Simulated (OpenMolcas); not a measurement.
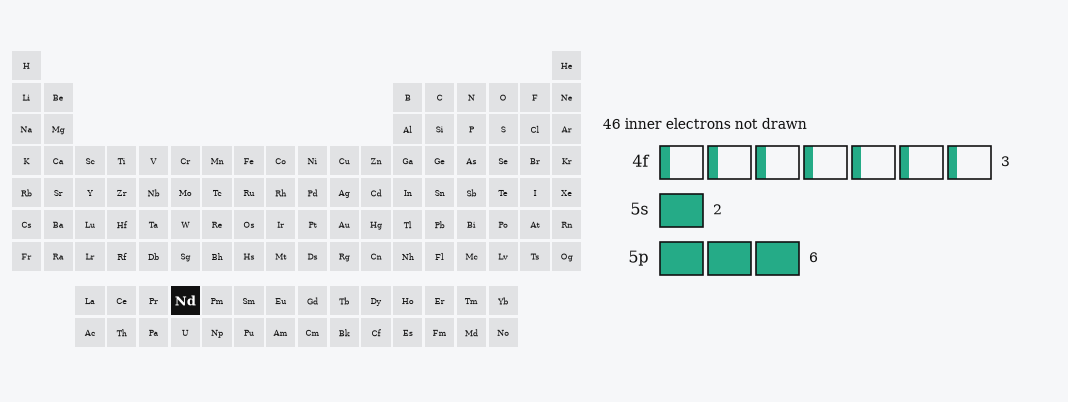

**Figure 1.** Left, the place of neodymium in the periodic table; right, the outer shells of the leading configuration of the lowest level: a box for each of the 2l + 1 orbitals, shaded by the share of the shell that is filled, with the electron count at the right.

Nd³⁺: multiconfigurational calculation (part 1 of 2)

Nd³⁺, among 3 point charges of −2 e at 2.76 Å, trigonal planar (D3h), whose field is part of the energies. Computed at this level: state-averaged CASSCF, active space 3 electrons in the shell 4f, basis ANO-RCC-VTZP, DKH2 scalar Hamiltonian, spin-orbit coupling by RASSI with atomic mean-field integrals (OpenMolcas).

**The input**
```
&GATEWAY
Coord
1

Nd 0.0 0.0 0.0
Basis=ANO-RCC-VTZP
Group=NoSym
NoMove
AngMom=0.0 0.0 0.0
AMFI
XField
3 Angstrom 0
2.760000 0.000000 0.000000 -2.000000
-1.380000 2.390230 0.000000 -2.000000
-1.380000 -2.390230 0.000000 -2.000000
&SEWARD
&RASSCF
FileOrb=start.orb
Symmetry=1
Spin=4
nActEl=3 0 0
Inactive=27
Ras2=7
CIRoot=35 35 1
SDav=35
CIMx=300
Iter=120 100
PrWF=0.3
OrbListing=Nothing
MaxOrb=0
>>> COPY $Project.JobIph JOB001
&RASSCF
FileOrb=start.orb
Symmetry=1
Spin=2
nActEl=3 0 0
Inactive=27
Ras2=7
CIRoot=112 112 1
SDav=112
CIMx=300
Iter=120 100
PrWF=0.3
OrbListing=Nothing
MaxOrb=0
CIOnly
>>> COPY $Project.JobIph JOB002
&RASSI
NrOfJobIphs=2 35 89
1 2 3 4 5 6 7 8 9 10 11 12 13 14 15 16 17 18 19 20 21 22 23 24 25 26 27
28 29 30 31 32 33 34 35
1 2 3 4 5 6 7 8 9 10 11 12 13 14 15 16 17 18 19 20 21 22 23 24 25 26 27
28 29 30 31 32 33 34 35 36 37 38 39 40 41 42 43 44 45 46 47 48 49 50 51
52 53 54 55 56 57 58 59 60 61 62 63 64 65 66 67 68 69 70 71 72 73 74 75
76 77 78 79 80 81 82 83 84 85 86 87 88 89
IphNames
JOB001
JOB002
EJob
SpinOrbit
DIPRint=1.0
SOCoupling=1000.0
Subsets=2
Property=9
'ANGMOM' 1 'ANGMOM' 2 'ANGMOM' 3 'MLTPL  1' 1 'MLTPL  1' 2 'MLTPL  1' 3
'AMFI' 1 'AMFI' 2 'AMFI' 3
SOProperty=3
'ANGMOM' 1 'ANGMOM' 2 'ANGMOM' 3
```

The file start.orb holds starting orbitals from an earlier step. A driver script formed the levels outside the program, from RASSI's spin-orbit matrix and the active-space energies, averaged over the components of each term or state.

Run as:
```bash
OMP_NUM_THREADS=1 MOLCAS_MEM=2252 MOLCAS_PROJECT=a pymolcas a.inp > a.log  # once for each step of the input, in one work folder
```

**Output (extracts)**
```
--- SEWARD ---
Basis set label: ND.ANO-RCC...8S7P5D3F2G1H.

      Electronic valence basis set:
      ------------------
      Associated Effective Charge  60.000000 au
      Associated Actual Charge     60.000000 au
      Nuclear Model: Point charge

      Shell  nPrim  nBasis  Cartesian Spherical Contaminant
         s      25       8        X
         p      22       7        X
         d      15       5                 X
         f      11       3                 X
         g       4       2                 X
         h       2       1                 X
                  Relativistic Douglas-Kroll-Hess integrals:
                    - DKH order of Hamiltonian: 2
                    - DKH order of Properties : 0
                  Atomic mean-field integrals
--- RASSCF ---
Wave function specifications:
      -----------------------------

      Number of closed shell electrons          54
      Number of electrons in active shells       3
      Max number of holes in RAS1 space          0
      Max nr of electrons in RAS3 space          0
      Number of inactive orbitals               27
      Number of active orbitals                  7
      Number of secondary orbitals              70
      Spin quantum number                      1.5
      State symmetry                             1
Orbital specifications:
      -----------------------

      Symmetry species                           1
                                                 a
      Frozen orbitals                            0
      Inactive orbitals                         27
      Active orbitals                            7
      RAS1 orbitals                              0
      RAS2 orbitals                              7
      RAS3 orbitals                              0
      Secondary orbitals                        70
      Deleted orbitals                           0
      Number of basis functions                104
      Number of CSFs                            35
      Number of root(s) required                35
      Iter CI   SX   CI       RASSCF       Energy    max ROT     max BLB   max BLB  Level Ln srch  Step   QN
          iter iter root      energy       change     param      element    value   shift minimum  type update
 Nr of preliminary CI iterations:   1
      Total energies have been shifted. Add                -9000.00 au
        1   1   12    0  -618.03047892    0.00E+00  -8.17E-02   26  42 1 -2.14E-01*  0.30   0.00    SX    NO
        2   1   12    0  -618.11580069   -8.53E-02* -4.10E-02   23  56 1  8.05E-02*  0.55   0.00    SX    NO
        3   1   11    0  -618.12829247   -1.25E-02* -1.31E-02   15  37 1 -3.05E-02*  0.45   0.00    SX    NO
        4   1   11    0  -618.13006451   -1.77E-03* -6.98E-03   23  56 1  1.25E-02*  0.49   0.00    SX    NO
        5   1   10    0  -618.13038624   -3.22E-04* -1.72E-03   21  54 1 -5.25E-03*  0.47   0.73    QN   YES
        6   1    8    0  -618.13045177   -6.55E-05* -3.73E-04   26  47 1 -1.24E-03*  0.48   1.07    QN   YES
        7   1    7    0  -618.13045435   -2.58E-06* -1.90E-04   26  47 1 -5.58E-04*  0.48   1.51    LS   YES
        8   1    8    0  -618.13045468   -3.32E-07*  7.87E-05   15  37 1  2.21E-04*  0.48   1.00    QN   YES
        9   1    7    0  -618.13045484   -1.58E-07* -3.81E-05   25  51 1  7.75E-05   0.48   1.29    QN   YES
       10   1    6    0  -618.13045486   -1.65E-08*  1.63E-05   26  39 1 -1.72E-05   0.48   1.13    QN   YES
       11   1    5    0  -618.13045486   -9.51E-10   8.82E-06   24  37 1  3.81E-06   0.48   1.05    QN   YES
      Convergence after 11 iterations
       12   1    5    0  -618.13045486   -6.18E-11   8.82E-06   27  31 1  8.85E-07   0.48   1.05    QN   YES
      Natural orbitals and occupation numbers for root  1
      sym 1:   0.255316   0.684416   0.164215   0.797708   0.164215   0.684416   0.249713
      Natural orbitals and occupation numbers for root  2
      sym 1:   0.205821   0.583091   0.034182   0.415416   0.584583   0.794178   0.382729
      Natural orbitals and occupation numbers for root  3
      sym 1:   0.212328   0.596931   0.591917   0.787671   0.035601   0.408083   0.367470
::    RASSCF root number  1 Total energy:  -9618.19832443
::    RASSCF root number  2 Total energy:  -9618.19817282
::    RASSCF root number  3 Total energy:  -9618.19817282
::    RASSCF root number  4 Total energy:  -9618.19775516
::    RASSCF root number  5 Total energy:  -9618.19775516
::    RASSCF root number  6 Total energy:  -9618.19720336
::    RASSCF root number  7 Total energy:  -9618.19712194
::    RASSCF root number  8 Total energy:  -9618.19650082
::    RASSCF root number  9 Total energy:  -9618.19650082
::    RASSCF root number 10 Total energy:  -9618.19581781
::    RASSCF root number 11 Total energy:  -9618.19581781
::    RASSCF root number 12 Total energy:  -9618.19499315
::    RASSCF root number 13 Total energy:  -9618.19499300
::    RASSCF root number 14 Total energy:  -9618.13375239
::    RASSCF root number 15 Total energy:  -9618.13372154
::    RASSCF root number 16 Total energy:  -9618.13085230
::    RASSCF root number 17 Total energy:  -9618.13085230
::    RASSCF root number 18 Total energy:  -9618.13074723
::    RASSCF root number 19 Total energy:  -9618.12905643
::    RASSCF root number 20 Total energy:  -9618.12905643
::    RASSCF root number 21 Total energy:  -9618.12833162
::    RASSCF root number 22 Total energy:  -9618.09267790
::    RASSCF root number 23 Total energy:  -9618.09267790
::    RASSCF root number 24 Total energy:  -9618.09245720
::    RASSCF root number 25 Total energy:  -9618.09239243
::    RASSCF root number 26 Total energy:  -9618.09226483
::    RASSCF root number 27 Total energy:  -9618.09221080
::    RASSCF root number 28 Total energy:  -9618.09221080
::    RASSCF root number 29 Total energy:  -9618.09217209
::    RASSCF root number 30 Total energy:  -9618.09217209
--- RASSCF ---
Wave function specifications:
      -----------------------------

      Number of closed shell electrons          54
      Number of electrons in active shells       3
      Max number of holes in RAS1 space          0
      Max nr of electrons in RAS3 space          0
      Number of inactive orbitals               27
      Number of active orbitals                  7
      Number of secondary orbitals              70
      Spin quantum number                      0.5
      State symmetry                             1
Orbital specifications:
      -----------------------

      Symmetry species                           1
                                                 a
      Frozen orbitals                            0
      Inactive orbitals                         27
      Active orbitals                            7
      RAS1 orbitals                              0
      RAS2 orbitals                              7
      RAS3 orbitals                              0
      Secondary orbitals                        70
      Deleted orbitals                           0
      Number of basis functions                104
      Number of CSFs                           112
      Number of root(s) required               112
      Iter CI   SX   CI       RASSCF       Energy    max ROT     max BLB   max BLB  Level Ln srch  Step   QN
          iter iter root      energy       change     param      element    value   shift minimum  type update
 Nr of preliminary CI iterations:   1
        1   1    0    0 -9618.03016548    0.00E+00   0.00E+00   30  64 1 -7.60E-03*  0.00   0.00    SX    NO
      Natural orbitals and occupation numbers for root  1
      sym 1:   0.385812   0.442374   0.468794   0.444018   0.468794   0.406438   0.383770
      Natural orbitals and occupation numbers for root  2
      sym 1:   0.385812   0.444018   0.468794   0.442374   0.468794   0.406438   0.383770
      Natural orbitals and occupation numbers for root  3
      sym 1:   0.405105   0.432618   0.395486   0.537782   0.392609   0.432601   0.403798
::    RASSCF root number  1 Total energy:  -9618.13189807
::    RASSCF root number  2 Total energy:  -9618.13189807
::    RASSCF root number  3 Total energy:  -9618.13164757
::    RASSCF root number  4 Total energy:  -9618.13164757
::    RASSCF root number  5 Total energy:  -9618.13160750
::    RASSCF root number  6 Total energy:  -9618.13158821
::    RASSCF root number  7 Total energy:  -9618.13158821
::    RASSCF root number  8 Total energy:  -9618.13154716
::    RASSCF root number  9 Total energy:  -9618.13154716
::    RASSCF root number 10 Total energy:  -9618.13154126
::    RASSCF root number 11 Total energy:  -9618.13153613
::    RASSCF root number 12 Total energy:  -9618.11227354
::    RASSCF root number 13 Total energy:  -9618.11227354
::    RASSCF root number 14 Total energy:  -9618.11051530
::    RASSCF root number 15 Total energy:  -9618.11050681
::    RASSCF root number 16 Total energy:  -9618.10929480
::    RASSCF root number 17 Total energy:  -9618.10929480
::    RASSCF root number 18 Total energy:  -9618.10861044
::    RASSCF root number 19 Total energy:  -9618.10861044
::    RASSCF root number 20 Total energy:  -9618.10838560
::    RASSCF root number 21 Total energy:  -9618.10201670
::    RASSCF root number 22 Total energy:  -9618.10179673
::    RASSCF root number 23 Total energy:  -9618.10179673
::    RASSCF root number 24 Total energy:  -9618.10115292
::    RASSCF root number 25 Total energy:  -9618.10115292
::    RASSCF root number 26 Total energy:  -9618.10012094
::    RASSCF root number 27 Total energy:  -9618.10011890
::    RASSCF root number 28 Total energy:  -9618.09873100
::    RASSCF root number 29 Total energy:  -9618.09873100
::    RASSCF root number 30 Total energy:  -9618.09701564
```

(Continued in part 2.) Outcome of the run: converged.

Time and hardware: the OpenMolcas run behind this needed 55 s (wall time) on one thread of Arm Neoverse V1. The host was shared with other jobs, which can slow a run.
